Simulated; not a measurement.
A structure file:

```yaml
crystal:
  lattice:
    - [5.62145, 0.00000, 0.00000]
    - [0.00000, 5.62145, 0.00000]
    - [0.00000, 0.00000, 5.62145]
  atoms:
    - { symbol: Ge, position: [0.00000, 0.50000, 0.50000] }
    - { symbol: Ge, position: [0.75000, 0.25000, 0.75000] }
    - { symbol: Ge, position: [0.00000, 0.00000, 0.00000] }
    - { symbol: Ge, position: [0.75000, 0.75000, 0.25000] }
    - { symbol: Ge, position: [0.50000, 0.50000, 0.00000] }
    - { symbol: Ge, position: [0.25000, 0.25000, 0.25000] }
    - { symbol: Ge, position: [0.50000, 0.00000, 0.50000] }
    - { symbol: Ge, position: [0.25000, 0.75000, 0.75000] }
```

Describe what this structure looks like.

The element is germanium. The structure has Fd-3m (No. 227) symmetry and a face-centred cubic lattice. The prototype is diamond. The cell holds eight atoms. Each Ge has four Ge in a tetrahedral arrangement at 2.43 Å. The bonds build a three-dimensional framework.

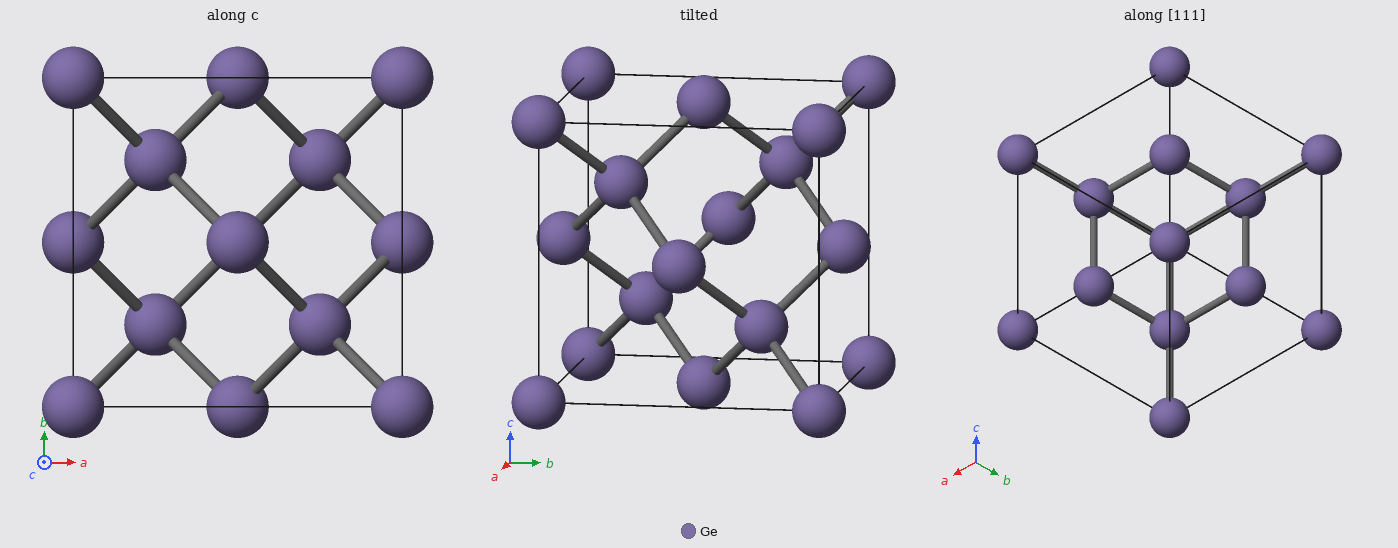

The image is a ball-and-stick drawing of a crystal, viewed along the c axis, slightly off an axis and along [111]. The box is the conventional unit cell; atoms on or close to its faces, edges and corners are drawn wherever they repeat. Colours: germanium purple.

The model was built from a structure based on an entry of the Materials Project. Earlier steps of the study may have refined or changed the cell and positions. The program was used for an electronic-structure calculation on it.

Cost: a run of the LDA single point behind this (2 atoms in its input) took 3.4 s on 4 threads of AMD EPYC 7B13 (Zen 3), with a peak memory of 0.6 GiB. The command was `dft run input.yaml --threads 4 --pin off --max-ram 8192MiB --backend cpu --events-out ev --progress --plain --runs-dir out`. The host was shared with other jobs. The program was a development build.
